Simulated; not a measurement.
# CH₃ (doublet): one geometry, many settings at a displaced geometry (v2)

What do other methods and options give for CH₃ (doublet) at this geometry, and how long do they take?

Program: an electronic-structure code, Gaussian basis. Level of theory: the settings change from run to run. These are calculated values, not measurements.

21 further runs of the same task are left out: 8 that didn't finish, 13 set aside as unsound or not needed. Runs told in other sessions of the task aren't counted.

## (1) The system

The geometry is a PBE0/def2-TZVP stationary point (not a proven minimum) with its atoms shifted at random (size 0.100 Å).

4 atoms, charge 0, spin multiplicity 2.

Atoms are counted from 1 here; the program's logs count them from 0.

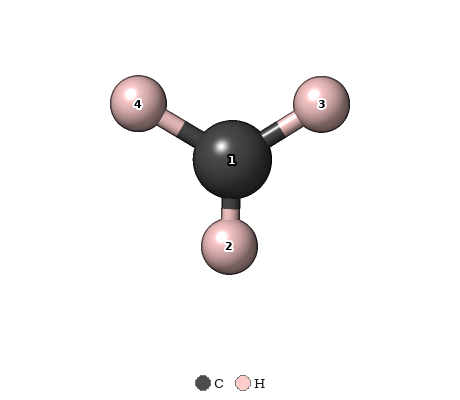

The structure; carbon dark grey, hydrogen pink; atoms are numbered from 1 in the order of the file.

## (2) MP2 on ROHF/def2-SVPD

in.yaml

```yaml
crystal:
  periodic: [false, false, false]
  atoms:
    - {symbol: C, position_ang: [0.017315, 0.006369, -0.002456]}
    - {symbol: H, position_ang: [0.932372, 0.028768, 0.008817]}
    - {symbol: H, position_ang: [-0.623052, 0.910550, -0.001777]}
    - {symbol: H, position_ang: [-0.515648, -1.015207, 0.022227]}
basis:
  gaussian: {orbitals: def2-SVPD, point_charges: [{charge: 0.50, position_ang: [5.141, -0.515, -0.876]}]}
magnetization: {spin_polarized: false, initial_magnetization: 1}
correlation: {method: mp2, electrons: outside_noble_gas}
```

Launch:

```
$ dft run in.yaml --threads 1 --pin off --events-out ev --progress --plain --max-ram 2393MiB
```

What it wrote:

```text
Functional definition: HF
  name "HF"
  cite "Fock, Z. Phys. 61, 126 (1930) doi:10.1007/BF01340294"
  parent pbe
  exchange = exact_x
  correlation = 0
440 factors; integrals over basis functions are off by at most 1.1e-3 eV
mean field evaluation 1: about -1074.2837 eV, gradient 1.3e1 eV
mean field evaluation 2: about -1074.2829 eV, gradient 1.3e1 eV
mean field evaluation 4: about -1074.8197 eV, gradient 1.2e0 eV
mean field evaluation 8: about -1074.8249 eV, gradient 1.2e-4 eV
mean field -1074.82491914 eV, -39.4990872359 hartree, gradient 2.2e-6 eV, S^2 0.750000; 0 other end points of the search recorded, 0 dependent functions left out
mean field evaluation 16: about -1074.9366 eV, gradient 1.3e-1 eV
1 core orbitals not correlated: weight in the atoms' cores, before any rotation towards them, 1.000 or more for the frozen orbitals, at most 0.000 for the correlated occupied ones
reference -1074.82491914 eV, -39.4990872359 hartree; 4, 3 occupied and 39, 40 virtual orbitals, 440 factors
second order -3.64827981 eV of doubles, -0.06504910 eV of singles
Total energy: -1078.53824806 eV, -39.6355495566 hartree
```

It took 0.3 s on 1 thread of Arm Neoverse N1, shared host.

## (3) CASSCF(5,5)/cc-pVDZ

in.yaml: that of step 2 with these lines changed.

```diff
@@ -8,4 +8,5 @@
 basis:
-  gaussian: {orbitals: def2-SVPD, point_charges: [{charge: 0.50, position_ang: [5.141, -0.515, -0.876]}]}
+  gaussian: {orbitals: cc-pVDZ}
 magnetization: {spin_polarized: false, initial_magnetization: 1}
-correlation: {method: mp2, electrons: outside_noble_gas}
+correlation: {active_space: {window: {electrons: 5, orbitals: 5}}}
+accuracy: high
```

Launched as before.

What it wrote:

```text
Functional definition: HF
  name "HF"
  cite "Fock, Z. Phys. 61, 126 (1930) doi:10.1007/BF01340294"
  parent pbe
  exchange = exact_x
  correlation = 0
602 factors; integrals over basis functions are off by at most 2.9e-9 eV
mean field evaluation 1: about -1075.0934 eV, gradient 1.3e1 eV
mean field evaluation 2: about -1075.0931 eV, gradient 1.3e1 eV
mean field evaluation 4: about -1075.6223 eV, gradient 1.1e0 eV
mean field evaluation 8: about -1075.6264 eV, gradient 3.0e-8 eV
mean field -1075.62638747 eV, -39.5285406536 hartree, gradient 1.7e-8 eV, S^2 0.750000; 0 other end points of the search recorded, 0 dependent functions left out
reference -1075.62638747 eV, -39.5285406536 hartree; 5, 4 occupied and 24, 25 virtual orbitals, 602 factors
state -1076.68018663 eV, -39.5672670586 hartree
Total energy: -1076.68018663 eV, -39.5672670586 hartree
```

Run time: 0.51 s. Hardware: 1 thread of Arm Neoverse N1, shared host.

From the report: 100 determinants; active occupations 1.98, 1.98, 1.00, 0.03, 0.02.

## (4) CCSD(T) on UHF/6-31G*

in.yaml

```yaml
crystal:
  periodic: [false, false, false]
  atoms:
    - {symbol: C, position_ang: [0.017315, 0.006369, -0.002456]}
    - {symbol: H, position_ang: [0.932372, 0.028768, 0.008817]}
    - {symbol: H, position_ang: [-0.623052, 0.910550, -0.001777]}
    - {symbol: H, position_ang: [-0.515648, -1.015207, 0.022227]}
basis:
  gaussian: {orbitals: "6-31G*", point_charges: [{charge: -1.00, position_ang: [5.625, -0.432, -0.710]}]}
magnetization: {spin_polarized: true, initial_magnetization: 1}
hamiltonian: {pseudopotentials: {relativity: scalar}}
correlation: {method: ccsd_t, electrons: outside_noble_gas}
scf: {lower_state_search: off}
output: {forces: true}
```

Launched as before.

What it wrote, cut to the lines that bear on the results:

```text
Functional definition: HF
  name "HF"
  cite "Fock, Z. Phys. 61, 126 (1930) doi:10.1007/BF01340294"
  parent pbe
[...]
239 factors; integrals over basis functions are off by at most 8.2e-4 eV
[...]
mean field -1076.06449529 eV, -39.5446408191 hartree, gradient 1.2e-6 eV, S^2 0.762007; 0 other end points of the search recorded, 0 dependent functions left out
1 core orbitals not correlated: weight in the atoms' cores, before any rotation towards them, 1.000 or more for the frozen orbitals, at most 0.000 for the correlated occupied ones
reference -1076.06449529 eV, -39.5446408191 hartree; 4, 3 occupied and 16, 17 virtual orbitals, 239 factors
second order -2.97101513 eV of doubles, -0.00000000 eV of singles
cycle   1  -3.36525833 eV  change   -3.9e-1 eV  update   4.0e-2
[...]
cycle   9  -3.51877195 eV  change   -1.8e-6 eV  update   2.9e-6
perturbative correction -0.05545197 eV, -0.0020378223 hartree
[...]
Total energy: -1079.63871921 eV, -39.6759911254 hartree
Relativity: scalar
Atom 0 at     0.017315     0.006369    -0.002456 Å, force   -11.800452    -1.608792    -0.030072 eV/Å
Atom 1 at     0.932372     0.028768     0.008817 Å, force    10.378084     0.446145     0.092950 eV/Å
Atom 2 at    -0.623052     0.910550    -0.001777 Å, force     0.570645    -0.603553    -0.011858 eV/Å
Atom 3 at    -0.515648    -1.015207     0.022227 Å, force     0.869719     1.763854    -0.056190 eV/Å
Dipole moment:     0.054434     0.001587     0.002808 e Å
Checks for a lower state left out: starts, cluster_reference, orbital_swaps, neighbouring_geometries, increment
```

Wall time 0.57 s (1 thread of Arm Neoverse N1, shared host).

From the report: ⟨S²⟩ of the determinant 0.762 (pure doublet: 0.75); correlation -3.5742 eV; T1 0.008; largest double amplitude 0.04.

## (5) MRCISD+Q(1,7)/def2-mTZVP

in.yaml

```yaml
crystal:
  periodic: [false, false, false]
  atoms:
    - {symbol: C, position_ang: [0.017315, 0.006369, -0.002456]}
    - {symbol: H, position_ang: [0.932372, 0.028768, 0.008817]}
    - {symbol: H, position_ang: [-0.623052, 0.910550, -0.001777]}
    - {symbol: H, position_ang: [-0.515648, -1.015207, 0.022227]}
basis:
  gaussian: {orbitals: def2-mTZVP}
magnetization: {spin_polarized: false, initial_magnetization: 1}
correlation: {method: fic_mrcisd_q, electrons: all, active_space: {window: {electrons: 1, orbitals: 7}}}
```

Launched as before.

What it wrote, cut to the lines that bear on the results:

```text
Functional definition: HF
  name "HF"
  cite "Fock, Z. Phys. 61, 126 (1930) doi:10.1007/BF01340294"
  parent pbe
[...]
284 factors; integrals over basis functions are off by at most 1.3e-3 eV
[...]
mean field -1075.87650310 eV, -39.5377322337 hartree, gradient 1.7e-6 eV, S^2 0.750000; 0 other end points of the search recorded, 0 dependent functions left out
reference -1075.87650310 eV, -39.5377322337 hartree; 5, 4 occupied and 23, 24 virtual orbitals, 284 factors
state -1075.87650310 eV, -39.5377322337 hartree
contracted CI cycle   1: correlation 0.00000000 eV, 0.0000000000 hartree, residual 3.06e1 eV
contracted CI cycle   2: correlation -4.01701648 eV, -0.1476226327 hartree, residual 2.64e0 eV
contracted CI cycle   3: correlation -4.11180886 eV, -0.1511061885 hartree, residual 7.96e-1 eV
contracted CI cycle   4: correlation -4.11686354 eV, -0.1512919448 hartree, residual 1.54e-1 eV
contracted CI cycle   5: correlation -4.11707310 eV, -0.1512996457 hartree, residual 3.06e-2 eV
contracted CI cycle   6: correlation -4.11708307 eV, -0.1513000123 hartree, residual 7.05e-3 eV
contracted CI cycle   7: correlation -4.11708357 eV, -0.1513000305 hartree, residual 1.45e-3 eV
contracted CI cycle   8: correlation -4.11708359 eV, -0.1513000313 hartree, residual 2.94e-4 eV
state -1075.87650310 eV, -39.5377322337 hartree; corrected -1080.21356238 eV, -39.6971162223 hartree
WARN: 6 active orbitals are nearly empty or full. The corrections depend on them more than the energy does, and are more stable in an active space without them
Total energy: -1080.21356238 eV, -39.6971162223 hartree
```

Wall time 1.5 s (1 thread of Arm Neoverse N1, shared host).

From the report: 7 determinants; active occupations 1.00, 0.00, 0.00, 0.00, 0.00, 0.00, 0.00. The report marks this result as in doubt.

## (6) CASCI(7,4)/6-31G*

in.yaml: that of step 5 with these lines changed.

```diff
@@ -8,4 +8,5 @@
 basis:
-  gaussian: {orbitals: def2-mTZVP}
+  gaussian: {orbitals: "6-31G*", fitting: {mean_field: def2-universal-jkfit}}
 magnetization: {spin_polarized: false, initial_magnetization: 1}
-correlation: {method: fic_mrcisd_q, electrons: all, active_space: {window: {electrons: 1, orbitals: 7}}}
+correlation: {active_space: {window: {electrons: 7, orbitals: 4}, fixed_orbitals: true}}
+scf: {lower_state_search: off}
```

The command is unchanged.

What it wrote:

```text
Functional definition: HF
  name "HF"
  cite "Fock, Z. Phys. 61, 126 (1930) doi:10.1007/BF01340294"
  parent pbe
  exchange = exact_x
  correlation = 0
these checks for a lower state are left out or cut short: stability, starts, cluster_reference, orbital_swaps, neighbouring_geometries, increment
129 factors; integrals over basis functions are off by at most 6.2e-2 eV
mean field evaluation 1: about -1075.0688 eV, gradient 1.3e1 eV
mean field evaluation 2: about -1075.4988 eV, gradient 3.0e0 eV
mean field evaluation 4: about -1075.5328 eV, gradient 8.6e-2 eV
mean field -1075.53279775 eV, -39.5251012952 hartree, gradient 8.0e-7 eV, S^2 0.750000; 0 other end points of the search recorded, 0 dependent functions left out
reference -1075.53279775 eV, -39.5251012952 hartree; 5, 4 occupied and 16, 17 virtual orbitals, 129 factors
state -1075.53279775 eV, -39.5251012952 hartree
Total energy: -1075.53279775 eV, -39.5251012952 hartree
Checks for a lower state left out: stability, starts, cluster_reference, orbital_swaps, neighbouring_geometries, increment
```

Run time: 0.09 s. Hardware: 1 thread of Arm Neoverse N1, shared host.

From the report: 4 determinants; active occupations 2.00, 2.00, 2.00, 1.00. With so small a space the active step adds no correlation: the energy is the mean field's.

## (7) CISD/6-31++G**

in.yaml

```yaml
crystal:
  periodic: [false, false, false]
  atoms:
    - {symbol: C, position_ang: [0.017315, 0.006369, -0.002456]}
    - {symbol: H, position_ang: [0.932372, 0.028768, 0.008817]}
    - {symbol: H, position_ang: [-0.623052, 0.910550, -0.001777]}
    - {symbol: H, position_ang: [-0.515648, -1.015207, 0.022227]}
basis:
  gaussian: {orbitals: "6-31++G**", fitting: {mean_field: def2-universal-jkfit}}
magnetization: {spin_polarized: false, initial_magnetization: 1}
correlation: {active_space: {ras: {orbitals: [3, 1, 32], electrons: 7, max_holes: 2, max_particles: 2}, fixed_orbitals: true}}
accuracy: high
output: {forces: true}
```

Launched as before.

What it wrote, cut to the lines that bear on the results:

```text
Functional definition: HF
  name "HF"
  cite "Fock, Z. Phys. 61, 126 (1930) doi:10.1007/BF01340294"
  parent pbe
[...]
129 factors; integrals over basis functions are off by at most 2.6e-1 eV
[...]
mean field -1075.76060843 eV, -39.5334731829 hartree, gradient 1.0e-8 eV, S^2 0.750000; 0 other end points of the search recorded, 0 dependent functions left out
reference -1075.76060843 eV, -39.5334731829 hartree; 5, 4 occupied and 32, 33 virtual orbitals, 129 factors
state -1079.82687890 eV, -39.6829058665 hartree
[...]
Total energy: -1079.82687890 eV, -39.6829058665 hartree
Atom 0 at     0.017315     0.006369    -0.002456 Å, force   -11.774453    -1.638154    -0.042491 eV/Å
Atom 1 at     0.932372     0.028768     0.008817 Å, force     9.991251     0.454868     0.110462 eV/Å
Atom 2 at    -0.623052     0.910550    -0.001777 Å, force     0.766252    -0.857976    -0.008819 eV/Å
Atom 3 at    -0.515648    -1.015207     0.022227 Å, force     1.016950     2.041261    -0.059153 eV/Å
Dipole moment:     0.006609     0.004233     0.005949 e Å
```

Run time: 2 s. Hardware: 1 thread of Arm Neoverse N1, shared host.

From the report: 24,996 determinants.

## (8) CASSCF(7,5)/STO-3G

in.yaml

```yaml
crystal:
  periodic: [false, false, false]
  atoms:
    - {symbol: C, position_ang: [0.017315, 0.006369, -0.002456]}
    - {symbol: H, position_ang: [0.932372, 0.028768, 0.008817]}
    - {symbol: H, position_ang: [-0.623052, 0.910550, -0.001777]}
    - {symbol: H, position_ang: [-0.515648, -1.015207, 0.022227]}
basis:
  gaussian: {orbitals: STO-3G}
magnetization: {spin_polarized: false, initial_magnetization: 1}
correlation: {active_space: {window: {electrons: 7, orbitals: 5}}}
scf: {lower_state_search: light}
```

The command is unchanged.

What it wrote:

```text
Functional definition: HF
  name "HF"
  cite "Fock, Z. Phys. 61, 126 (1930) doi:10.1007/BF01340294"
  parent pbe
  exchange = exact_x
  correlation = 0
100 factors; integrals over basis functions are off by at most 1.2e-5 eV
mean field evaluation 1: about -1062.0566 eV, gradient 6.0e0 eV
mean field evaluation 2: about -1062.0693 eV, gradient 5.9e0 eV
mean field evaluation 4: about -1062.2064 eV, gradient 7.1e-2 eV
mean field evaluation 8: about -1062.2063 eV, gradient 4.5e-6 eV
mean field -1062.20631290 eV, -39.0353620097 hartree, gradient 4.5e-6 eV, S^2 0.750000; 0 other end points of the search recorded, 0 dependent functions left out
reference -1062.20631290 eV, -39.0353620097 hartree; 5, 4 occupied and 3, 4 virtual orbitals, 100 factors
state -1062.80807317 eV, -39.0574762919 hartree
Total energy: -1062.80807317 eV, -39.0574762919 hartree
```

Wall time 0.12 s (1 thread of Arm Neoverse N1, shared host).

From the report: 50 determinants; active occupations 2.00, 2.00, 1.97, 1.00, 0.03.

## (9) BCCD(T) on ROHF/def2-TZVP

in.yaml: that of step 8 with these lines changed.

```diff
@@ -8,5 +8,5 @@
 basis:
-  gaussian: {orbitals: STO-3G}
+  gaussian: {orbitals: def2-TZVP}
 magnetization: {spin_polarized: false, initial_magnetization: 1}
-correlation: {active_space: {window: {electrons: 7, orbitals: 5}}}
-scf: {lower_state_search: light}
+correlation: {method: bccd_t, electrons: all, diis_vectors: 4}
+output: {forces: true}
```

Same command.

What it wrote, cut to the lines that bear on the results:

```text
Functional definition: HF
  name "HF"
  cite "Fock, Z. Phys. 61, 126 (1930) doi:10.1007/BF01340294"
  parent pbe
[...]
346 factors; integrals over basis functions are off by at most 1.2e-3 eV
[...]
mean field -1076.07071260 eV, -39.5448693010 hartree, gradient 2.3e-6 eV, S^2 0.750000; 0 other end points of the search recorded, 0 dependent functions left out
[...]
reference -1076.07071260 eV, -39.5448693010 hartree; 5, 4 occupied and 44, 45 virtual orbitals, 346 factors
second order -4.60263174 eV of doubles, -0.07136061 eV of singles
cycle   1  -5.13875032 eV  change   -4.6e-1 eV  update   4.0e-2
[...]
cycle  10  -5.27459512 eV  change    9.1e-7 eV  update   2.0e-6
perturbative correction -0.12290755 eV, -0.0045167693 hartree
[...]
Total energy: -1081.46821527 eV, -39.7432238656 hartree
Atom 0 at     0.017315     0.006369    -0.002456 Å, force   -11.302751    -1.561517    -0.039948 eV/Å
Atom 1 at     0.932372     0.028768     0.008817 Å, force     9.730662     0.433503     0.105652 eV/Å
Atom 2 at    -0.623052     0.910550    -0.001777 Å, force     0.654765    -0.720430    -0.010108 eV/Å
Atom 3 at    -0.515648    -1.015207     0.022227 Å, force     0.917323     1.848443    -0.055596 eV/Å
Dipole moment:     0.003415     0.002919     0.005479 e Å
```

Run time: 7 s. Hardware: 1 thread of Arm Neoverse N1, shared host.

From the report: correlation -5.3975 eV; largest double amplitude 0.04.

## (10) MRCISD+Q(3,4)/cc-pVDZ

in.yaml: that of step 9 with these lines changed.

```diff
@@ -8,5 +8,5 @@
 basis:
-  gaussian: {orbitals: def2-TZVP}
+  gaussian: {orbitals: cc-pVDZ}
 magnetization: {spin_polarized: false, initial_magnetization: 1}
-correlation: {method: bccd_t, electrons: all, diis_vectors: 4}
-output: {forces: true}
+correlation: {method: fic_mrcisd_q, electrons: outside_noble_gas, active_space: {window: {electrons: 3, orbitals: 4}, states: [{multiplicity: 2, weights: [1, 1]}], root: 1}}
+accuracy: high
```

Same command.

What it wrote, cut to the lines that bear on the results:

```text
Functional definition: HF
  name "HF"
  cite "Fock, Z. Phys. 61, 126 (1930) doi:10.1007/BF01340294"
  parent pbe
[...]
602 factors; integrals over basis functions are off by at most 2.9e-9 eV
[...]
mean field -1075.62638747 eV, -39.5285406536 hartree, gradient 1.7e-8 eV, S^2 0.750000; 0 other end points of the search recorded, 0 dependent functions left out
reference -1075.62638747 eV, -39.5285406536 hartree; 5, 4 occupied and 24, 25 virtual orbitals, 602 factors
state -1076.06545880 eV, -39.5446762275 hartree
state -1069.00754562 eV, -39.2853027022 hartree
contracted CI cycle   1: correlation 0.00000000 eV, 0.0000000000 hartree, residual 1.70e1 eV
contracted CI cycle   2: correlation -3.48943682 eV, -0.1282344380 hartree, residual 2.81e0 eV
contracted CI cycle   3: correlation -3.59475434 eV, -0.1321047852 hartree, residual 6.40e-1 eV
[...]
contracted CI cycle   9: correlation -3.55366576 eV, -0.1305948077 hartree, residual 1.87e-3 eV
contracted CI cycle  10: correlation -3.55366586 eV, -0.1305948117 hartree, residual 1.27e-3 eV
contracted CI cycle  11: correlation -3.55366592 eV, -0.1305948139 hartree, residual 9.24e-4 eV
contracted CI cycle  12: correlation -3.55366594 eV, -0.1305948146 hartree, residual 4.50e-4 eV
contracted CI cycle  13: correlation -3.55366595 eV, -0.1305948148 hartree, residual 1.72e-4 eV
contracted CI cycle  14: correlation -3.55366595 eV, -0.1305948148 hartree, residual 6.26e-5 eV
contracted CI cycle  15: correlation -3.55366595 eV, -0.1305948148 hartree, residual 2.44e-5 eV
contracted CI cycle  16: correlation -3.55366595 eV, -0.1305948148 hartree, residual 1.01e-5 eV
contracted CI cycle  17: correlation -3.55366595 eV, -0.1305948148 hartree, residual 3.81e-6 eV
state -1069.00754562 eV, -39.2853027022 hartree; corrected -1072.76356222 eV, -39.4233337663 hartree
Total energy: -1072.76356222 eV, -39.4233337663 hartree
```

Run time: 1.4 s. Hardware: 1 thread of Arm Neoverse N1, shared host.

From the report: 24 determinants; active occupations (of the averaged states) 1.93, 0.59, 0.47, 0.01.

## (11) All runs side by side

 † marks a result that the program doubts.

```csv
level,correlated,functions,energy (eV),time
MP2 on ROHF/def2-SVPD (beside a point charge),outside noble gas,44,-1078.5382,0.3 s
"CASSCF(5,5)/cc-pVDZ",,29,-1076.6802,0.51 s
"CCSD(T) on UHF/6-31G* (beside a point charge, relativity set)",outside noble gas,21,-1079.6387,0.57 s
"MRCISD+Q(1,7)/def2-mTZVP †",all,28,-1080.2136,1.5 s
"CASCI(7,4)/6-31G*",,21,-1075.5328,0.09 s
CISD/6-31++G**,valence,37,-1079.8269,2 s
"CASSCF(7,5)/STO-3G",,8,-1062.8081,0.12 s
BCCD(T) on ROHF/def2-TZVP,all,49,-1081.4682,7 s
"MRCISD+Q(3,4)/cc-pVDZ (excited root 1 of an average)",outside noble gas,29,-1072.7636,1.4 s
```

## (12) Results

```
quantity                           value
    runs                               9
quickest       CASCI(7,4)/6-31G*, 0.09 s
 slowest  BCCD(T) on ROHF/def2-TZVP, 7 s
```

In words: Total energies in different bases, with other cores or another treatment of relativity can't be set against each other. BCCD(T) on ROHF/def2-TZVP took 78 times as long as CASCI(7,4)/6-31G*; the jobs differ in more than the method.
